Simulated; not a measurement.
# NbAl$_{2}$F$_{3}$: geometry relaxation (part 1 of 2)

System: NbAl$_{2}$F$_{3}$ (P-6m2, 6 atoms in the cell).
Method: DFT PBE, scalar-relativistic, plane waves, PAW, no spin polarisation.

The structure was made by a generator, so it may or may not be a known phase.

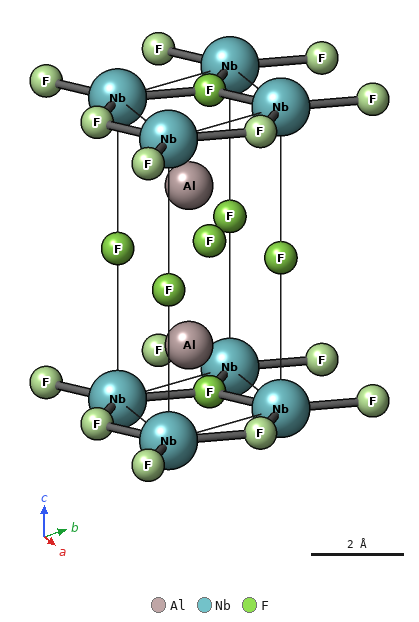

The starting structure (ball-and-stick view of the cell of the calculation, seen slightly off an axis; neighbours outside the cell are drawn fainter). An atom can appear more than once, as a periodic image.

## Input file
```yaml
crystal:
  lattice:
    - [3.64686999, 0.0, 0.0]
    - [-1.823435, 3.15828206, 0.0]
    - [0.0, 0.0, 6.81626219]
  atoms:
    - { symbol: Al, position: [0.66666667, 0.33333333, 0.23545399] }
    - { symbol: Al, position: [0.66666667, 0.33333333, 0.76454601] }
    - { symbol: Nb, position: [0.0, 0.0, 0.0] }
    - { symbol: F, position: [0.0, 0.0, 0.5] }
    - { symbol: F, position: [0.33333333, 0.66666667, 0.0] }
    - { symbol: F, position: [0.33333333, 0.66666667, 0.5] }
basis:
  ecutwfc: 420
kpoints:
  mp_grid: { grid: [6, 6, 4] }
hamiltonian:
  xc: pbe
scf:
  occupations: { method: gaussian, width: 0.1 }
  lower_state_search: "off"
output:
  forces: true
  stress: true
  eigenvalues: true
relax:
  adjacent_minimum: "off"
  f_tol: 0.04
  max_steps: 70
  cell: { stress_tol: 0.4 }
```

Run on 1 thread of Arm Neoverse V1, 24 GiB of memory available, shared host.

Run as:
```bash
dft run input.yaml --threads 1 --pin off --max-ram 2560MiB --backend cpu --events-out ev --progress --plain --runs-dir out
```

## The program's output
```
Engine: dft, aarch64-unknown-linux-gnu
Pseudopotentials: kind: paw
Pseudopotential: Al, paw, valence charge 3, recommended cutoff 420 eV (normal), Al.paw
Pseudopotential: Nb, paw, valence charge 13, recommended cutoff 420 eV (normal), Nb.paw
Pseudopotential: F, paw, valence charge 7, recommended cutoff 420 eV (normal), F.paw
Functional definition: PBE
  parameter kappa = 0.804
  parameter beta = 0.06672455060314922
  exchange = pbe_x(kappa = kappa, mu = beta*pi^2/3)
  correlation = pbe_c(beta = beta)
Crystal: 6 atoms, lattice volume = 78.509 Å³
Basis set: ecut = 420 eV, 1499 PW (Γ), exchange–correlation on 50×50×96 points (8 copies of the dense FFT grid, shifted against one another)
Bands: 26, of which v1, the nominal top of the filled ones, is band 20 counted from 1 (19 counted from 0)
Symmetry: 12 space group operations
Space group: P-6m2 (ITA 187), of the structure as read, at distance tolerance 4.3e-5 Å
k-points: 21 of 144 (time reversal used)
Non-local potential: Al, projectors of the file, l = 0: 2, l = 1: 2, l = 2: 1
Non-local potential: Nb, projectors of the file, l = 0: 3, l = 1: 2, l = 2: 2, l = 3: 1
Non-local potential: F, projectors of the file, l = 0: 2, l = 1: 2, l = 2: 1
PAW form: soft (Blöchl's): semilocal exchange-correlation on the pseudo side does not see the compensation charge
PAW one-centre angular grid: Al, 110 points (default); XC on 64 Gauss nodes
PAW one-centre angular grid: Nb, 590 points (default); XC on 64 Gauss nodes
PAW one-centre angular grid: F, 110 points (default); XC on 64 Gauss nodes
Initial density: superposition of atomic densities (neutral atoms: chi_scale 0, normalization atom), corrected by the library's trained network
Initial wavefunctions: pseudopotential atomic-orbital guess
Functional: x = pbe(κ = 0.804, μ = 0.2195149727645171), c = pbe(β = 0.06672455060314922)
SCF iter   1: F=—  HF=-8046.260268 eV  |F-HF|=—  |Δ(HF+E_count)|=         —  Δρ=1.80e-2  dr2=4.84e-1  ethr=1.77e-3  ⟨swp⟩=6.2  Hψ=2622  notcnv=0
preconditioner: auto → Kerker (q_TF=auto, 2.438 Å⁻¹)  [metal: Δε(μ)=0.087 eV  Ē_g=9.229 eV  σ=0.100 eV  W_gap=0.45  n_scr=22 (ndim 8)  ℏωp=23.0 eV  f_vac=0.000  D(μ)=1.09/eV (n_scr^D=2)]
SCF iter   2: F=—  HF=-8046.215817 eV  |F-HF|=—  |Δ(HF+E_count)|=   4.45e-2  Δρ=8.03e-3  dr2=1.82e-1  ethr=1.21e-3  ⟨swp⟩=1.9  Hψ=753  notcnv=0
SCF iter   3: F=—  HF=-8046.198830 eV  |F-HF|=—  |Δ(HF+E_count)|=   1.70e-2  Δρ=6.26e-3  dr2=2.45e-2  ethr=4.54e-4  ⟨swp⟩=1.8  Hψ=539  notcnv=0  defer=3
SCF iter   4: F=—  HF=-8046.197503 eV  |F-HF|=—  |Δ(HF+E_count)|=   1.33e-3  Δρ=3.41e-3  dr2=2.76e-2  ethr=6.12e-5  ⟨swp⟩=2.0  Hψ=933  notcnv=0  defer=20
SCF iter   5: F=—  HF=-8046.196296 eV  |F-HF|=—  |Δ(HF+E_count)|=   1.21e-3  Δρ=2.13e-3  dr2=1.27e-2  ethr=6.12e-5  ⟨swp⟩=1.0  Hψ=573  notcnv=0  defer=26
SCF iter   6: F=—  HF=-8046.195389 eV  |F-HF|=—  |Δ(HF+E_count)|=   9.06e-4  Δρ=1.06e-3  dr2=2.52e-3  ethr=3.18e-5  ⟨swp⟩=1.0  Hψ=518  notcnv=0  defer=26
SCF iter   7: F=—  HF=-8046.195193 eV  |F-HF|=—  |Δ(HF+E_count)|=   1.97e-4  Δρ=2.10e-4  dr2=1.13e-4  ethr=6.30e-6  ⟨swp⟩=1.0  Hψ=518  notcnv=0  defer=26
SCF iter   8: F=—  HF=-8046.195184 eV  |F-HF|=—  |Δ(HF+E_count)|=   8.25e-6  Δρ=2.88e-5  dr2=1.17e-6  ethr=2.84e-7  ⟨swp⟩=1.1  Hψ=520  notcnv=0  defer=26
SCF iter   9: F=—  HF=-8046.195370 eV  |F-HF|=—  |Δ(HF+E_count)|=   1.85e-4  Δρ=1.97e-5  dr2=2.20e-7  ethr=2.92e-9  ⟨swp⟩=2.0  Hψ=942  notcnv=0  defer=26
SCF iter  10: F=-8046.195370 eV  HF=-8046.195370 eV  |F-HF|=3.36e-9  |Δ(HF+E_count)|=   8.47e-8  Δρ=2.89e-6  dr2=6.69e-9  ethr=2.50e-10  ⟨swp⟩=8.9  Hψ=2154  notcnv=0
SCF 1 converged in 10 iterations: F = -8046.195370 eV  dr2 = 6.69e-9
  greatest PAW one-centre occupation: 0.998 electrons in one spin orbital (limit 2), on the Nb atom at site 2 (counted from 0), in its partial waves of l = 0
relax step   1: F+E_penalty+E_count = -8046.19536980 eV  Δ(F+E_penalty+E_count) = +0.000e0 eV  max|allowed force component| = 5.018e0 eV/Å  Δτ_max = 0.0000 Å  P = +16.362 GPa  Ω = 78.509 Å³  (10 SCF iters, dr2 threshold 1.00e-7 eV, accepted)
Crystal: 6 atoms, lattice volume = 81.230 Å³
Basis set: ecut = 420 eV, 1559 PW (Γ), exchange–correlation on 50×50×96 points (8 copies of the dense FFT grid, shifted against one another)
Initial density: handed on by an earlier stage of this run
Initial wavefunctions: those handed on with the density
SCF iter   1: F=—  HF=-8048.153171 eV  |F-HF|=—  |Δ(HF+E_count)|=         —  Δρ=2.36e-2  dr2=1.31e0  ethr=3.10e-3  ⟨swp⟩=5.9  Hψ=2121  notcnv=0
preconditioner: auto → Kerker (q_TF=auto, 2.424 Å⁻¹)  [metal: Δε(μ)=0.042 eV  Ē_g=7.006 eV  σ=0.100 eV  W_gap=0.23  n_scr=22 (ndim 8)  ℏωp=21.0 eV  f_vac=0.000  D(μ)=2.73/eV (n_scr^D=22)]
SCF iter   2: F=—  HF=-8048.013338 eV  |F-HF|=—  |Δ(HF+E_count)|=   1.40e-1  Δρ=1.19e-2  dr2=4.23e-1  ethr=3.10e-3  ⟨swp⟩=1.0  Hψ=715  notcnv=0  defer=1
SCF iter   3: F=—  HF=-8047.948204 eV  |F-HF|=—  |Δ(HF+E_count)|=   6.51e-2  Δρ=2.51e-3  dr2=2.03e-2  ethr=1.06e-3  ⟨swp⟩=2.0  Hψ=667  notcnv=0  defer=21
SCF iter   4: F=—  HF=-8047.944398 eV  |F-HF|=—  |Δ(HF+E_count)|=   3.81e-3  Δρ=1.10e-3  dr2=3.24e-3  ethr=5.07e-5  ⟨swp⟩=1.0  Hψ=714  notcnv=0  defer=23
SCF iter   5: F=—  HF=-8047.943787 eV  |F-HF|=—  |Δ(HF+E_count)|=   6.11e-4  Δρ=5.58e-4  dr2=8.44e-4  ethr=8.10e-6  ⟨swp⟩=2.7  Hψ=868  notcnv=0  defer=23
SCF iter   6: F=—  HF=-8047.943616 eV  |F-HF|=—  |Δ(HF+E_count)|=   1.71e-4  Δρ=1.73e-4  dr2=4.44e-5  ethr=2.11e-6  ⟨swp⟩=1.9  Hψ=579  notcnv=0  defer=23
SCF iter   7: F=—  HF=-8047.943916 eV  |F-HF|=—  |Δ(HF+E_count)|=   3.00e-4  Δρ=8.11e-5  dr2=6.03e-6  ethr=1.11e-7  ⟨swp⟩=2.0  Hψ=831  notcnv=0  defer=23
SCF iter   8: F=—  HF=-8047.943915 eV  |F-HF|=—  |Δ(HF+E_count)|=   5.59e-7  Δρ=2.39e-5  dr2=6.36e-7  ethr=1.51e-8  ⟨swp⟩=2.1  Hψ=684  notcnv=0  defer=23
SCF iter   9: F=-8047.943915 eV  HF=-8047.943915 eV  |F-HF|=3.03e-8  |Δ(HF+E_count)|=   1.83e-8  Δρ=7.36e-6  dr2=6.59e-8  ethr=1.50e-9  ⟨swp⟩=9.3  Hψ=2098  notcnv=0
SCF 2 converged in 9 iterations: F = -8047.943915 eV  dr2 = 6.59e-8
relax step   2: F+E_penalty+E_count = -8047.94391545 eV  Δ(F+E_penalty+E_count) = -1.749e0 eV  max|allowed force component| = 2.487e0 eV/Å  Δτ_max = 0.1950 Å  P = +5.658 GPa  Ω = 81.230 Å³  energy of the carried Pulay correction = -7.676e-3 eV  (9 SCF iters, dr2 threshold 6.00e-7 eV, accepted)
Crystal: 6 atoms, lattice volume = 81.745 Å³
Basis set: ecut = 420 eV, 1607 PW (Γ), exchange–correlation on 50×50×96 points (8 copies of the dense FFT grid, shifted against one another)
SCF iter   1: F=—  HF=-8048.737018 eV  |F-HF|=—  |Δ(HF+E_count)|=         —  Δρ=2.89e-2  dr2=2.75e0  ethr=3.10e-3  ⟨swp⟩=5.9  Hψ=2169  notcnv=0
preconditioner: auto → Kerker (q_TF=auto, 2.422 Å⁻¹)  [metal: Δε(μ)=0.084 eV  Ē_g=7.053 eV  σ=0.100 eV  W_gap=0.45  n_scr=22 (ndim 8)  ℏωp=20.9 eV  f_vac=0.000  D(μ)=5.63/eV (n_scr^D=66)]
SCF iter   2: F=—  HF=-8048.550381 eV  |F-HF|=—  |Δ(HF+E_count)|=   1.87e-1  Δρ=1.13e-2  dr2=4.55e-1  ethr=3.10e-3  ⟨swp⟩=1.4  Hψ=724  notcnv=0  defer=3
SCF iter   3: F=—  HF=-8048.504556 eV  |F-HF|=—  |Δ(HF+E_count)|=   4.58e-2  Δρ=3.95e-3  dr2=4.03e-2  ethr=1.14e-3  ⟨swp⟩=1.9  Hψ=586  notcnv=0  defer=16
SCF iter   4: F=—  HF=-8048.497601 eV  |F-HF|=—  |Δ(HF+E_count)|=   6.96e-3  Δρ=1.23e-3  dr2=1.03e-3  ethr=1.01e-4  ⟨swp⟩=2.0  Hψ=579  notcnv=0  defer=17
SCF iter   5: F=—  HF=-8048.497378 eV  |F-HF|=—  |Δ(HF+E_count)|=   2.23e-4  Δρ=4.02e-4  dr2=2.19e-4  ethr=2.58e-6  ⟨swp⟩=2.5  Hψ=932  notcnv=0  defer=17
SCF iter   6: F=—  HF=-8048.497612 eV  |F-HF|=—  |Δ(HF+E_count)|=   2.35e-4  Δρ=8.86e-5  dr2=1.50e-5  ethr=5.47e-7  ⟨swp⟩=2.5  Hψ=787  notcnv=0  defer=17
SCF iter   7: F=—  HF=-8048.497611 eV  |F-HF|=—  |Δ(HF+E_count)|=   1.62e-6  Δρ=4.25e-5  dr2=3.73e-6  ethr=3.74e-8  ⟨swp⟩=2.0  Hψ=837  notcnv=0  defer=17
SCF iter   8: F=—  HF=-8048.497610 eV  |F-HF|=—  |Δ(HF+E_count)|=   3.82e-7  Δρ=2.06e-5  dr2=7.23e-7  ethr=9.33e-9  ⟨swp⟩=1.4  Hψ=558  notcnv=0  defer=17
SCF iter   9: F=-8048.497610 eV  HF=-8048.497610 eV  |F-HF|=7.28e-8  |Δ(HF+E_count)|=   8.31e-8  Δρ=5.65e-6  dr2=8.37e-8  ethr=1.50e-9  ⟨swp⟩=7.9  Hψ=1742  notcnv=0
SCF 3 converged in 9 iterations: F = -8048.497610 eV  dr2 = 8.37e-8
relax step   3: F+E_penalty+E_count = -8048.49761013 eV  Δ(F+E_penalty+E_count) = -5.537e-1 eV  max|allowed force component| = 2.984e-1 eV/Å  Δτ_max = 0.1946 Å  P = +2.707 GPa  Ω = 81.745 Å³  energy of the carried Pulay correction = -9.101e-3 eV  (9 SCF iters, dr2 threshold 6.00e-7 eV, accepted)
Crystal: 6 atoms, lattice volume = 83.378 Å³
Basis set: ecut = 420 eV, 1619 PW (Γ), exchange–correlation on 50×50×96 points (8 copies of the dense FFT grid, shifted against one another)
iter 1 solved again at ethr=1.69e-3 eV; its pass at ethr=3.10e-3 eV (dr2=6.75e-1 eV) is discarded
SCF iter   1: F=—  HF=-8048.571091 eV  |F-HF|=—  |Δ(HF+E_count)|=         —  Δρ=1.46e-2  dr2=6.77e-1  ethr=1.69e-3  ⟨swp⟩=1.0  Hψ=2855  notcnv=0
preconditioner: auto → Kerker (q_TF=auto, 2.414 Å⁻¹)  [metal: Δε(μ)=0.058 eV  Ē_g=6.981 eV  σ=0.100 eV  W_gap=0.31  n_scr=22 (ndim 8)  ℏωp=20.7 eV  f_vac=0.000  D(μ)=4.87/eV (n_scr^D=36)]
SCF iter   2: F=—  HF=-8048.531597 eV  |F-HF|=—  |Δ(HF+E_count)|=   3.95e-2  Δρ=4.46e-3  dr2=1.04e-1  ethr=1.69e-3  ⟨swp⟩=1.0  Hψ=546  notcnv=0
SCF iter   3: F=—  HF=-8048.523627 eV  |F-HF|=—  |Δ(HF+E_count)|=   7.97e-3  Δρ=1.65e-3  dr2=1.11e-2  ethr=2.59e-4  ⟨swp⟩=1.0  Hψ=546  notcnv=0
SCF iter   4: F=—  HF=-8048.522010 eV  |F-HF|=—  |Δ(HF+E_count)|=   1.62e-3  Δρ=7.42e-4  dr2=4.35e-4  ethr=2.77e-5  ⟨swp⟩=1.1  Hψ=637  notcnv=0
SCF iter   5: F=—  HF=-8048.522158 eV  |F-HF|=—  |Δ(HF+E_count)|=   1.48e-4  Δρ=2.40e-4  dr2=7.39e-5  ethr=1.09e-6  ⟨swp⟩=2.1  Hψ=859  notcnv=0
SCF iter   6: F=—  HF=-8048.522144 eV  |F-HF|=—  |Δ(HF+E_count)|=   1.38e-5  Δρ=5.65e-5  dr2=3.47e-6  ethr=1.85e-7  ⟨swp⟩=2.2  Hψ=715  notcnv=0
SCF iter   7: F=-8048.522144 eV  HF=-8048.522144 eV  |F-HF|=3.15e-7  |Δ(HF+E_count)|=   1.27e-7  Δρ=2.36e-5  dr2=4.79e-7  ethr=1.50e-9  ⟨swp⟩=7.2  Hψ=2229  notcnv=0
SCF 4 converged in 7 iterations: F = -8048.522144 eV  dr2 = 4.79e-7
relax step   4: F+E_penalty+E_count = -8048.52214354 eV  Δ(F+E_penalty+E_count) = -2.453e-2 eV  max|allowed force component| = 1.257e-1 eV/Å  Δτ_max = 0.0286 Å  P = +0.802 GPa  Ω = 83.378 Å³  energy of the carried Pulay correction = -1.355e-2 eV  (7 SCF iters, dr2 threshold 6.00e-7 eV, accepted)
Crystal: 6 atoms, lattice volume = 83.965 Å³
iter 1 solved again at ethr=5.78e-4 eV; its pass at ethr=3.10e-3 eV (dr2=2.31e-1 eV) is discarded
SCF iter   1: F=—  HF=-8048.540934 eV  |F-HF|=—  |Δ(HF+E_count)|=         —  Δρ=8.35e-3  dr2=2.31e-1  ethr=5.78e-4  ⟨swp⟩=1.0  Hψ=2268  notcnv=0
preconditioner: auto → Kerker (q_TF=auto, 2.411 Å⁻¹)  [metal: Δε(μ)=0.009 eV  Ē_g=6.887 eV  σ=0.100 eV  W_gap=0.05  n_scr=22 (ndim 8)  ℏωp=20.7 eV  f_vac=0.000  D(μ)=5.08/eV (n_scr^D=36)]
SCF iter   2: F=—  HF=-8048.527814 eV  |F-HF|=—  |Δ(HF+E_count)|=   1.31e-2  Δρ=2.71e-3  dr2=3.84e-2  ethr=5.77e-4  ⟨swp⟩=1.0  Hψ=546  notcnv=0
SCF iter   3: F=—  HF=-8048.525059 eV  |F-HF|=—  |Δ(HF+E_count)|=   2.75e-3  Δρ=9.16e-4  dr2=3.34e-3  ethr=9.59e-5  ⟨swp⟩=1.0  Hψ=547  notcnv=0
SCF iter   4: F=—  HF=-8048.524597 eV  |F-HF|=—  |Δ(HF+E_count)|=   4.63e-4  Δρ=3.57e-4  dr2=1.17e-4  ethr=8.36e-6  ⟨swp⟩=1.2  Hψ=552  notcnv=0
SCF iter   5: F=—  HF=-8048.524827 eV  |F-HF|=—  |Δ(HF+E_count)|=   2.31e-4  Δρ=1.36e-4  dr2=1.89e-5  ethr=2.93e-7  ⟨swp⟩=2.6  Hψ=908  notcnv=0
SCF iter   6: F=—  HF=-8048.524824 eV  |F-HF|=—  |Δ(HF+E_count)|=   3.41e-6  Δρ=2.84e-5  dr2=1.27e-6  ethr=4.74e-8  ⟨swp⟩=2.2  Hψ=761  notcnv=0
SCF iter   7: F=-8048.524824 eV  HF=-8048.524824 eV  |F-HF|=4.48e-8  |Δ(HF+E_count)|=   1.45e-8  Δρ=1.06e-5  dr2=8.59e-8  ethr=1.50e-9  ⟨swp⟩=5.1  Hψ=2016  notcnv=0
SCF 5 converged in 7 iterations: F = -8048.524824 eV  dr2 = 8.59e-8
relax step   5: F+E_penalty+E_count = -8048.52482386 eV  Δ(F+E_penalty+E_count) = -2.680e-3 eV  max|allowed force component| = 2.417e-2 eV/Å  Δτ_max = 0.0174 Å  P = +0.133 GPa  Ω = 83.965 Å³  energy of the carried Pulay correction = -1.513e-2 eV  (7 SCF iters, dr2 threshold 6.00e-7 eV, accepted)
Basis set: ecut = 420 eV, 1619 PW (Γ), exchange–correlation on 54×54×96 points (8 copies of the dense FFT grid, shifted against one another)
Initial wavefunctions: pseudopotential atomic-orbital guess (no wavefunctions were taken with the density)
iter 1 solved again at ethr=3.48e-7 eV; its pass at ethr=3.10e-3 eV (dr2=1.39e-4 eV) is discarded
SCF iter   1: F=—  HF=-8048.551888 eV  |F-HF|=—  |Δ(HF+E_count)|=         —  Δρ=8.97e-4  dr2=1.03e-4  ethr=3.48e-7  ⟨swp⟩=2.4  Hψ=3741  notcnv=0
preconditioner: auto → Kerker (q_TF=auto, 2.411 Å⁻¹)  [metal: Δε(μ)=0.018 eV  Ē_g=6.842 eV  σ=0.100 eV  W_gap=0.10  n_scr=22 (ndim 8)  ℏωp=20.7 eV  f_vac=0.000  D(μ)=4.49/eV (n_scr^D=36)]
SCF iter   2: F=—  HF=-8048.552051 eV  |F-HF|=—  |Δ(HF+E_count)|=   1.62e-4  Δρ=3.98e-4  dr2=1.66e-5  ethr=2.57e-7  ⟨swp⟩=2.0  Hψ=803  notcnv=0
SCF iter   3: F=—  HF=-8048.551964 eV  |F-HF|=—  |Δ(HF+E_count)|=   8.70e-5  Δρ=8.54e-5  dr2=1.36e-6  ethr=4.16e-8  ⟨swp⟩=2.0  Hψ=829  notcnv=0
SCF iter   4: F=—  HF=-8048.551970 eV  |F-HF|=—  |Δ(HF+E_count)|=   5.88e-6  Δρ=6.34e-6  dr2=3.36e-8  ethr=3.39e-9  ⟨swp⟩=2.0  Hψ=752  notcnv=0
SCF iter   5: F=—  HF=-8048.551970 eV  |F-HF|=—  |Δ(HF+E_count)|=   1.51e-9  Δρ=2.31e-6  dr2=5.94e-9  ethr=8.40e-11  ⟨swp⟩=2.8  Hψ=877  notcnv=0
SCF iter   6: F=-8048.551970 eV  HF=-8048.551970 eV  |F-HF|=4.06e-10  |Δ(HF+E_count)|=  1.11e-10  Δρ=7.90e-7  dr2=8.24e-10  ethr=9.60e-12  ⟨swp⟩=4.0  Hψ=1651  notcnv=0
SCF 6 converged in 6 iterations: F = -8048.551970 eV  dr2 = 8.24e-10
relax step   6: F+E_penalty+E_count = -8048.55196969 eV  Δ(F+E_penalty+E_count) = -2.715e-2 eV  max|allowed force component| = 2.391e-2 eV/Å  Δτ_max = 0.0000 Å  P = +0.749 GPa  Ω = 83.965 Å³  stress off target by 9.84e-1 GPa  SCF on the basis re-selected at this cell (its energy is not comparable with the rows above)  (6 SCF iters)
basis re-selected at this cell: Δ(F+E_penalty+E_count) = -2.715e-2 eV, ΔP = +0.616 GPa vs the last step (what re-selecting the basis moved, of the pressure what is left beyond the Pulay correction that the steps carried, after the strain that the cell walked since its last selection, with what the two solves' SCF thresholds leave and, on support functions, any second-order correction that the steps lacked; it is no measure of the basis error at this ecutwfc). The dense FFT grid was sized anew with the basis: this SCF ran on 27×27×48 points, the steps before it on 25×25×48, so part of this shift can come from that change (see relax.cell in the input reference). This SCF's stress stands 9.84e-1 GPa from its target on what of the cell is left free (relax.cell.stress_tol is 4.00e-1 GPa) and its largest allowed force component is 2.39e-2 eV/Å (relax.f_tol is 4.00e-2 eV/Å): not within both, so this SCF does not close the relaxation
Crystal: 6 atoms, lattice volume = 84.493 Å³
iter 1 solved again at ethr=2.51e-4 eV; its pass at ethr=3.10e-3 eV (dr2=1.00e-1 eV) is discarded
```

The PBE cell relaxation behind this (6 atoms in its input) took 39 s on one thread of Arm Neoverse V1. The machine was shared with other jobs. The program was a development build.
